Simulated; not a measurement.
# Si₂ (singlet): the correlation ladder at distance Si1–Si2 = 5.036 Å, cc-pVDZ

Aim: climb from Hartree-Fock through coupled cluster and multireference methods for Si₂ (singlet) at one geometry and basis, and see what each rung misses.

Computed with an electronic-structure code, Gaussian basis. Level: cc-pVDZ, core rule «outside noble gas», up to 10 orbitals frozen.

To be run: UHF; CCSD(T) on RHF; CCSD(T) on UHF; BCCD(T) on RHF; CISD; CCSDT(Q) on RHF; CCSDT(Q) on UHF; CCSDTQ on RHF; CASSCF and MRCISD+Q, 2 electrons in 2 orbitals; CASSCF and NEVPT2, 2 electrons in 2 orbitals; CASSCF and MRCISD+Q, 8 electrons in 8 orbitals; CASSCF and NEVPT2, 8 electrons in 8 orbitals.

25 further runs of the same task are left out: 1 for a known fault of the program, 16 that didn't finish, 8 set aside as unsound or not needed.

## 1. The system

The geometry derives from a PBE0/def2-TZVP stationary point (not a proven minimum). One bond is set to the value named and the two fragments are kept rigid.

2 atoms, charge 0, spin multiplicity 1.

Atoms are counted from 1 here; the program's logs count them from 0.

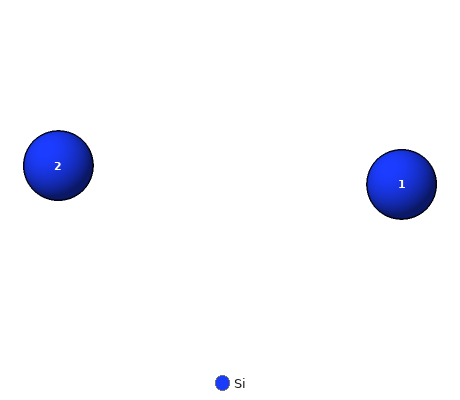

The structure; silicon blue; atoms are numbered from 1 in the order of the file.

In the tables R marks a restricted determinant and U an unrestricted one; 'pair' is the active space of 2 electrons in 2 orbitals; 'valence' is the active space of 8 electrons in 8 orbitals; energies count from the table's Hartree-Fock row.

## 2. UHF

in.yaml

```yaml
crystal:
  periodic: [false, false, false]
  atoms:
    - {symbol: Si, position_ang: [0.000000, 0.000000, 0.000000]}
    - {symbol: Si, position_ang: [0.000000, 0.000000, 5.036000]}
basis:
  gaussian: {orbitals: cc-pVDZ}
magnetization: {spin_polarized: true, initial_magnetization: 0}
hamiltonian: {xc: hf}
output: {orbitals: {seedname: orbitals}}
```

Started as:

```sh
dft run in.yaml --threads 1 --pin off --events-out ev --progress --plain --max-ram 2393MiB
```

The log of the run:

```text
Functional definition: HF
  name "HF"
  cite "Fock, Z. Phys. 61, 126 (1930) doi:10.1007/BF01340294"
  parent pbe
  exchange = exact_x
  correlation = 0
372 factors; integrals over basis functions are off by at most 3.2e-4 eV
mean field evaluation 1: about -15713.5227 eV, gradient 1.8e0 eV
mean field evaluation 2: about -15713.5306 eV, gradient 1.8e0 eV
mean field evaluation 4: about -15713.5946 eV, gradient 1.6e-1 eV
mean field evaluation 8: about -15713.5955 eV, gradient 2.3e-2 eV
mean field evaluation 16: about -15713.5955 eV, gradient 1.3e-4 eV
mean field evaluation 32: about -15720.0357 eV, gradient 3.1e-2 eV
mean field evaluation 64: about -15719.3341 eV, gradient 3.8e-2 eV
mean field evaluation 96: about -15719.3408 eV, gradient 1.8e-3 eV
mean field evaluation 128: about -15718.1381 eV, gradient 8.2e0 eV
mean field evaluation 160: about -15720.0367 eV, gradient 1.4e-2 eV
mean field evaluation 192: about -15720.0072 eV, gradient 7.5e-1 eV
mean field evaluation 224: about -15719.9495 eV, gradient 2.3e0 eV
mean field evaluation 256: about -15720.0237 eV, gradient 1.3e-1 eV
mean field evaluation 288: about -15719.2811 eV, gradient 6.6e-1 eV
mean field evaluation 320: about -15719.3388 eV, gradient 2.2e-1 eV
mean field evaluation 352: about -15715.3280 eV, gradient 4.4e0 eV
mean field evaluation 384: about -15715.7013 eV, gradient 2.0e0 eV
mean field evaluation 416: about -15713.5954 eV, gradient 3.7e-2 eV
mean field -15720.03951401 eV, -577.7007967142 hartree, gradient 2.6e-6 eV, S^2 2.021704; 8 other end points of the search recorded, 0 dependent functions left out
reference -15720.03951401 eV, -577.7007967142 hartree; 14, 14 occupied and 22, 22 virtual orbitals, 372 factors
Total energy: -15720.03951401 eV, -577.7007967142 hartree
```

It took 2.5 s on 1 thread of Arm Neoverse V1, shared host.

From the report: ⟨S²⟩ of the determinant 2.022 (pure singlet: 0.00). The determinant is far from a pure spin state, so its energy mixes those of several spin states (harmless only where they are near-degenerate, as at dissociation).

The unrestricted solution breaks the spin symmetry, so the restricted determinant is unstable here.

## 3. CCSD(T) on RHF

in.yaml

```yaml
crystal:
  periodic: [false, false, false]
  atoms:
    - {symbol: Si, position_ang: [0.000000, 0.000000, 0.000000]}
    - {symbol: Si, position_ang: [0.000000, 0.000000, 5.036000]}
basis:
  gaussian: {orbitals: cc-pVDZ}
magnetization: {spin_polarized: false}
correlation: {method: ccsd_t, electrons: outside_noble_gas}
output: {forces: true}
```

Same command.

The log of the run, cut to the lines that bear on the results:

```text
Functional definition: HF
  name "HF"
  cite "Fock, Z. Phys. 61, 126 (1930) doi:10.1007/BF01340294"
  parent pbe
[...]
372 factors; integrals over basis functions are off by at most 3.2e-4 eV
[...]
mean field -15716.66919220 eV, -577.5769396723 hartree, gradient 2.8e-6 eV, S^2 0.000000; 27 other end points of the search recorded, 0 dependent functions left out; unrestricted orbitals would lower it
[...]
determinant -15716.66919220 eV, -577.5769396723 hartree, with singles and doubles -15721.28291762 eV, -577.7464909543 hartree
determinant -15716.65081283 eV, -577.5762642428 hartree, with singles and doubles -15721.27465182 eV, -577.7461871917 hartree
determinant -15716.57436096 eV, -577.5734546886 hartree, with singles and doubles -15721.24448422 eV, -577.7450785529 hartree
determinant -15716.54295971 eV, -577.5723007139 hartree, with singles and doubles -15721.23009543 eV, -577.7445497747 hartree
[...]
unrestricted determinant -15720.03951398 eV, -577.7007967132 hartree, S^2 2.0217
10 core orbitals not correlated: weight in the atoms' cores, before any rotation towards them, 1.000 or more for the frozen orbitals, at most 0.000 for the correlated occupied ones
reference -15713.59546831 eV, -577.4639824030 hartree; 4, 4 occupied and 22, 22 virtual orbitals, 372 factors
second order -10.10006478 eV of doubles, -0.00000000 eV of singles
cycle   1  -6.05536540 eV  change    -1.4e0 eV  update   1.5e-1
[...]
cycle  31  -8.78815951 eV  change   -1.5e-6 eV  update   2.6e-7
perturbative correction -2.06855184 eV, -0.0760178781 hartree
WARN: the results are in doubt because among natural orbitals full CI differs from the method by +0.455 eV
[...]
Total energy: -15724.45217967 eV, -577.8629591864 hartree
Atom 0 at     0.000000     0.000000     0.000000 Å, force     0.000000    -0.000000    -0.694773 eV/Å
Atom 1 at     0.000000     0.000000     5.036000 Å, force    -0.000000    -0.000000     0.694773 eV/Å
Dipole moment:    -0.000000     0.000000    -0.000000 e Å
In doubt: among natural orbitals full CI differs from the method by +0.455 eV
```

It took 8.5 s on 1 thread of Arm Neoverse V1, shared host.

From the report: correlation -10.8567 eV; T1 0.044; largest double amplitude 0.73. Mind the lines of doubt at the end of the log.

## 4. CCSD(T) on UHF

Changes to in.yaml since step 3:

```diff
@@ -7,3 +7,3 @@
   gaussian: {orbitals: cc-pVDZ}
-magnetization: {spin_polarized: false}
+magnetization: {spin_polarized: true, initial_magnetization: 0}
 correlation: {method: ccsd_t, electrons: outside_noble_gas}
```

Launched as before.

The log of the run, cut to the lines that bear on the results:

```text
Functional definition: HF
  name "HF"
  cite "Fock, Z. Phys. 61, 126 (1930) doi:10.1007/BF01340294"
  parent pbe
[...]
372 factors; integrals over basis functions are off by at most 3.2e-4 eV
[...]
mean field -15720.03951401 eV, -577.7007967142 hartree, gradient 3.8e-9 eV, S^2 2.021704; 50 other end points of the search recorded, 0 dependent functions left out
determinant -15720.03951401 eV, -577.7007967142 hartree, with singles and doubles -15723.52850601 eV, -577.8290148053 hartree
determinant -15720.03696097 eV, -577.7007028918 hartree, with singles and doubles -15723.52731481 eV, -577.8289710298 hartree
determinant -15720.02414103 eV, -577.7002317677 hartree, with singles and doubles -15723.51729727 eV, -577.8286028917 hartree
determinant -15720.01772057 eV, -577.6999958203 hartree, with singles and doubles -15723.51173279 eV, -577.8283984011 hartree
[...]
determinant -15713.59546831 eV, -577.4639824030 hartree, with singles and doubles -15720.81325139 eV, -577.7292310387 hartree
10 core orbitals not correlated: weight in the atoms' cores, before any rotation towards them, 1.000 or more for the frozen orbitals, at most 0.000 for the correlated occupied ones
reference -15720.03951401 eV, -577.7007967142 hartree; 4, 4 occupied and 22, 22 virtual orbitals, 372 factors
second order -2.45292686 eV of doubles, -0.00000000 eV of singles
cycle   1  -3.48882946 eV  change   -1.5e-6 eV  update   4.7e-6
[...]
cycle   4  -3.48883122 eV  change   -2.9e-9 eV  update   1.8e-9
perturbative correction -0.05517666 eV, -0.0020277047 hartree
[...]
Total energy: -15723.58352188 eV, -577.8310366014 hartree
Atom 0 at     0.000000     0.000000     0.000000 Å, force    -0.000000     0.000000     0.027892 eV/Å
Atom 1 at     0.000000     0.000000     5.036000 Å, force     0.000000    -0.000000    -0.027892 eV/Å
Dipole moment:     0.000000    -0.000000    -0.035670 e Å
```

It took 18 s on 1 thread of Arm Neoverse V1, shared host.

From the report: ⟨S²⟩ of the determinant 2.022 (pure singlet: 0.00); correlation -3.5440 eV; T1 0.010; largest double amplitude 0.11. The determinant is far from a pure spin state, so its energy mixes those of several spin states (harmless only where they are near-degenerate, as at dissociation).

## 5. BCCD(T) on RHF

in.yaml

```yaml
crystal:
  periodic: [false, false, false]
  atoms:
    - {symbol: Si, position_ang: [0.000000, 0.000000, 0.000000]}
    - {symbol: Si, position_ang: [0.000000, 0.000000, 5.036000]}
basis:
  gaussian: {orbitals: cc-pVDZ}
magnetization: {spin_polarized: false}
correlation: {method: bccd_t, electrons: outside_noble_gas}
```

Launched as before.

The log of the run, cut to the lines that bear on the results:

```text
Functional definition: HF
  name "HF"
  cite "Fock, Z. Phys. 61, 126 (1930) doi:10.1007/BF01340294"
  parent pbe
[...]
372 factors; integrals over basis functions are off by at most 3.2e-4 eV
[...]
mean field -15716.66919220 eV, -577.5769396723 hartree, gradient 2.8e-6 eV, S^2 0.000000; 27 other end points of the search recorded, 0 dependent functions left out; unrestricted orbitals would lower it
[...]
determinant -15716.66919220 eV, -577.5769396723 hartree, with singles and doubles -15721.28291762 eV, -577.7464909543 hartree
determinant -15716.65081283 eV, -577.5762642428 hartree, with singles and doubles -15721.27465182 eV, -577.7461871917 hartree
determinant -15716.57436096 eV, -577.5734546886 hartree, with singles and doubles -15721.24448422 eV, -577.7450785529 hartree
determinant -15716.54295971 eV, -577.5723007139 hartree, with singles and doubles -15721.23009543 eV, -577.7445497747 hartree
[...]
determinant -15713.59546831 eV, -577.4639824030 hartree, with singles and doubles -15720.81325125 eV, -577.7292310334 hartree
determinant -15713.59546831 eV, -577.4639824030 hartree, with singles and doubles -15722.38364640 eV, -577.7869419907 hartree
[...]
unrestricted determinant -15720.03951398 eV, -577.7007967132 hartree, S^2 2.0217
10 core orbitals not correlated: weight in the atoms' cores, before any rotation towards them, 1.000 or more for the frozen orbitals, at most 0.000 for the correlated occupied ones
reference -15713.59546831 eV, -577.4639824030 hartree; 4, 4 occupied and 22, 22 virtual orbitals, 372 factors
second order -10.10006478 eV of doubles, -0.00000000 eV of singles
cycle   1  -6.11954572 eV  change    -1.4e0 eV  update   1.5e-1
[...]
cycle  27  -8.79496726 eV  change   -2.1e-7 eV  update   2.5e-6
perturbative correction -2.12853216 eV, -0.0782221142 hartree
WARN: the results are in doubt because among natural orbitals full CI differs from the method by +0.452 eV
Total energy: -15724.51896774 eV, -577.8654136026 hartree
In doubt: among natural orbitals full CI differs from the method by +0.452 eV
```

Run time: 8.5 s. Hardware: 1 thread of Arm Neoverse V1, shared host.

From the report: correlation -10.9235 eV; largest double amplitude 0.74. The program marks this result as in doubt; its last lines say why.

## 6. CISD

Changes to in.yaml since step 5:

```diff
@@ -7,3 +7,2 @@
   gaussian: {orbitals: cc-pVDZ}
-magnetization: {spin_polarized: false}
-correlation: {method: bccd_t, electrons: outside_noble_gas}
+correlation: {active_space: {ras: {orbitals: [4, 0, 22], electrons: 8, max_holes: 2, max_particles: 2}, fixed_orbitals: true}}
```

The command is unchanged.

The log of the run, cut to the lines that bear on the results:

```text
Functional definition: HF
  name "HF"
  cite "Fock, Z. Phys. 61, 126 (1930) doi:10.1007/BF01340294"
  parent pbe
[...]
372 factors; integrals over basis functions are off by at most 3.2e-4 eV
[...]
mean field -15716.66919220 eV, -577.5769396723 hartree, gradient 2.8e-6 eV, S^2 0.000000; 26 other end points of the search recorded, 0 dependent functions left out
reference -15716.66919220 eV, -577.5769396723 hartree; 14, 14 occupied and 22, 22 virtual orbitals, 372 factors
state -15720.59570304 eV, -577.7212362844 hartree
Total energy: -15720.59570304 eV, -577.7212362844 hartree
```

Wall time 1.6 s (1 thread of Arm Neoverse V1, shared host).

From the report: 2,923 determinants.

## 7. CCSDT(Q) on RHF

in.yaml

```yaml
crystal:
  periodic: [false, false, false]
  atoms:
    - {symbol: Si, position_ang: [0.000000, 0.000000, 0.000000]}
    - {symbol: Si, position_ang: [0.000000, 0.000000, 5.036000]}
basis:
  gaussian: {orbitals: cc-pVDZ}
magnetization: {spin_polarized: false}
correlation: {method: ccsdt_q, electrons: outside_noble_gas}
```

Launched as before.

The log of the run, cut to the lines that bear on the results:

```text
Functional definition: HF
  name "HF"
  cite "Fock, Z. Phys. 61, 126 (1930) doi:10.1007/BF01340294"
  parent pbe
[...]
630 factors; integrals over basis functions are off by at most 1.1e-7 eV
[...]
mean field -15716.66920001 eV, -577.5769399593 hartree, gradient 1.7e-8 eV, S^2 0.000000; 26 other end points of the search recorded, 0 dependent functions left out; unrestricted orbitals would lower it
[...]
determinant -15716.66920001 eV, -577.5769399593 hartree, with singles and doubles -15721.28296576 eV, -577.7464927235 hartree
determinant -15716.65085714 eV, -577.5762658713 hartree, with singles and doubles -15721.27471139 eV, -577.7461893807 hartree
determinant -15716.57437572 eV, -577.5734552308 hartree, with singles and doubles -15721.24455847 eV, -577.7450812816 hartree
determinant -15716.54290248 eV, -577.5722986107 hartree, with singles and doubles -15721.21970962 eV, -577.7441681029 hartree
[...]
determinant -15713.59542634 eV, -577.4639808606 hartree, with singles and doubles -15720.81325007 eV, -577.7292309903 hartree
determinant -15713.59542634 eV, -577.4639808606 hartree, with singles and doubles -15722.38364650 eV, -577.7869419946 hartree
unrestricted determinant -15720.03952561 eV, -577.7007971406 hartree, S^2 2.0217
10 core orbitals not correlated: weight in the atoms' cores, before any rotation towards them, 1.000 or more for the frozen orbitals, at most 0.000 for the correlated occupied ones
reference -15713.59542634 eV, -577.4639808606 hartree; 4, 4 occupied and 22, 22 virtual orbitals, 630 factors
second order -10.10029572 eV of doubles, -0.00000000 eV of singles
cycle   1  -6.05542505 eV  change    -1.4e0 eV  update   1.7e-1
[...]
cycle  46  -10.41357696 eV  change   -2.4e-7 eV  update   1.6e-7
perturbative correction 1.16455584 eV, 0.0427966379 hartree
WARN: the results are in doubt because among natural orbitals full CI differs from the method by -0.655 eV
Total energy: -15722.84444746 eV, -577.8038761175 hartree
In doubt: among natural orbitals full CI differs from the method by -0.655 eV
```

Run time: 12 s. Hardware: 1 thread of Arm Neoverse V1, shared host.

From the report: correlation -9.2490 eV; T1 0.050; largest double amplitude 0.92. Mind the lines of doubt at the end of the log.

## 8. CCSDT(Q) on UHF

Changes to in.yaml since step 7:

```diff
@@ -7,3 +7,3 @@
   gaussian: {orbitals: cc-pVDZ}
-magnetization: {spin_polarized: false}
+magnetization: {spin_polarized: true, initial_magnetization: 0}
 correlation: {method: ccsdt_q, electrons: outside_noble_gas}
```

The command is unchanged.

The log of the run, cut to the lines that bear on the results:

```text
Functional definition: HF
  name "HF"
  cite "Fock, Z. Phys. 61, 126 (1930) doi:10.1007/BF01340294"
  parent pbe
[...]
630 factors; integrals over basis functions are off by at most 1.1e-7 eV
[...]
mean field -15720.03952562 eV, -577.7007971411 hartree, gradient 2.2e-6 eV, S^2 2.021705; 51 other end points of the search recorded, 0 dependent functions left out
determinant -15720.03952562 eV, -577.7007971411 hartree, with singles and doubles -15723.52853159 eV, -577.8290157455 hartree
determinant -15720.03697287 eV, -577.7007033292 hartree, with singles and doubles -15723.52733973 eV, -577.8289719456 hartree
determinant -15720.02415561 eV, -577.7002323037 hartree, with singles and doubles -15723.51732416 eV, -577.8286038799 hartree
determinant -15720.01773519 eV, -577.6999963576 hartree, with singles and doubles -15723.51175973 eV, -577.8283993909 hartree
[...]
determinant -15717.05167157 eV, -577.5909955300 hartree, with singles and doubles -15722.28691153 eV, -577.7833870498 hartree
determinant -15717.04534552 eV, -577.5907630517 hartree, with singles and doubles -15722.28123174 eV, -577.7831783215 hartree
determinant -15713.59542634 eV, -577.4639808606 hartree, with singles and doubles -15720.81324988 eV, -577.7292309831 hartree
10 core orbitals not correlated: weight in the atoms' cores, before any rotation towards them, 1.000 or more for the frozen orbitals, at most 0.000 for the correlated occupied ones
reference -15720.03952562 eV, -577.7007971411 hartree; 4, 4 occupied and 22, 22 virtual orbitals, 630 factors
second order -2.45294086 eV of doubles, -0.00000000 eV of singles
cycle   1  -3.15666611 eV  change   -7.0e-1 eV  update   8.1e-2
[...]
cycle  60  -3.56647768 eV  change   -1.3e-8 eV  update   7.2e-7
perturbative correction -0.00247694 eV, -0.0000910258 hartree
Total energy: -15723.60848024 eV, -577.8319538041 hartree
```

Run time: 45 s. Hardware: 1 thread of Arm Neoverse V1, shared host.

From the report: ⟨S²⟩ of the determinant 2.022 (pure singlet: 0.00); correlation -3.5690 eV; T1 0.009; largest double amplitude 0.11. The determinant is far from a pure spin state, so its energy mixes those of several spin states (harmless only where they are near-degenerate, as at dissociation).

## 9. CCSDTQ on RHF

in.yaml

```yaml
crystal:
  periodic: [false, false, false]
  atoms:
    - {symbol: Si, position_ang: [0.000000, 0.000000, 0.000000]}
    - {symbol: Si, position_ang: [0.000000, 0.000000, 5.036000]}
basis:
  gaussian: {orbitals: cc-pVDZ}
magnetization: {spin_polarized: false}
correlation: {method: ccsdtq, electrons: outside_noble_gas}
```

Launched as before.

The log of the run, cut to the lines that bear on the results:

```text
Functional definition: HF
  name "HF"
  cite "Fock, Z. Phys. 61, 126 (1930) doi:10.1007/BF01340294"
  parent pbe
[...]
630 factors; integrals over basis functions are off by at most 1.1e-7 eV
[...]
mean field -15716.66920001 eV, -577.5769399593 hartree, gradient 1.7e-8 eV, S^2 0.000000; 26 other end points of the search recorded, 0 dependent functions left out; unrestricted orbitals would lower it
[...]
determinant -15716.66920001 eV, -577.5769399593 hartree, with singles and doubles -15721.28296576 eV, -577.7464927235 hartree
determinant -15716.65085714 eV, -577.5762658713 hartree, with singles and doubles -15721.27471139 eV, -577.7461893807 hartree
determinant -15716.57437572 eV, -577.5734552308 hartree, with singles and doubles -15721.24455847 eV, -577.7450812816 hartree
determinant -15716.54290248 eV, -577.5722986107 hartree, with singles and doubles -15721.21970962 eV, -577.7441681029 hartree
[...]
determinant -15713.59542634 eV, -577.4639808606 hartree, with singles and doubles -15722.38364370 eV, -577.7869418915 hartree
determinant -15713.59542634 eV, -577.4639808606 hartree, with singles and doubles -15720.81325007 eV, -577.7292309903 hartree
determinant -15713.59542634 eV, -577.4639808606 hartree, with singles and doubles -15722.38364650 eV, -577.7869419946 hartree
unrestricted determinant -15720.03952561 eV, -577.7007971406 hartree, S^2 2.0217
10 core orbitals not correlated: weight in the atoms' cores, before any rotation towards them, 1.000 or more for the frozen orbitals, at most 0.000 for the correlated occupied ones
reference -15713.59542634 eV, -577.4639808606 hartree; 4, 4 occupied and 22, 22 virtual orbitals, 630 factors
second order -10.10029572 eV of doubles, -0.00000000 eV of singles
cycle   1  -6.05542505 eV  change    -1.4e0 eV  update   1.7e-1
[...]
cycle  81  -10.12044655 eV  change    4.9e-8 eV  update   2.7e-7
WARN: these amplitudes may be one of several solutions (largest doubles amplitude 0.95, level shift 6.84 eV)
Total energy: -15723.71587289 eV, -577.8359004113 hartree
```

It took 2.3 min on 1 thread of Arm Neoverse V1, shared host; peak memory 0.33 GiB.

From the report: correlation -10.1204 eV; T1 0.047; largest double amplitude 0.95. The report flags that the cluster equations may have other roots.

(Part 1 of 2 ends here.)
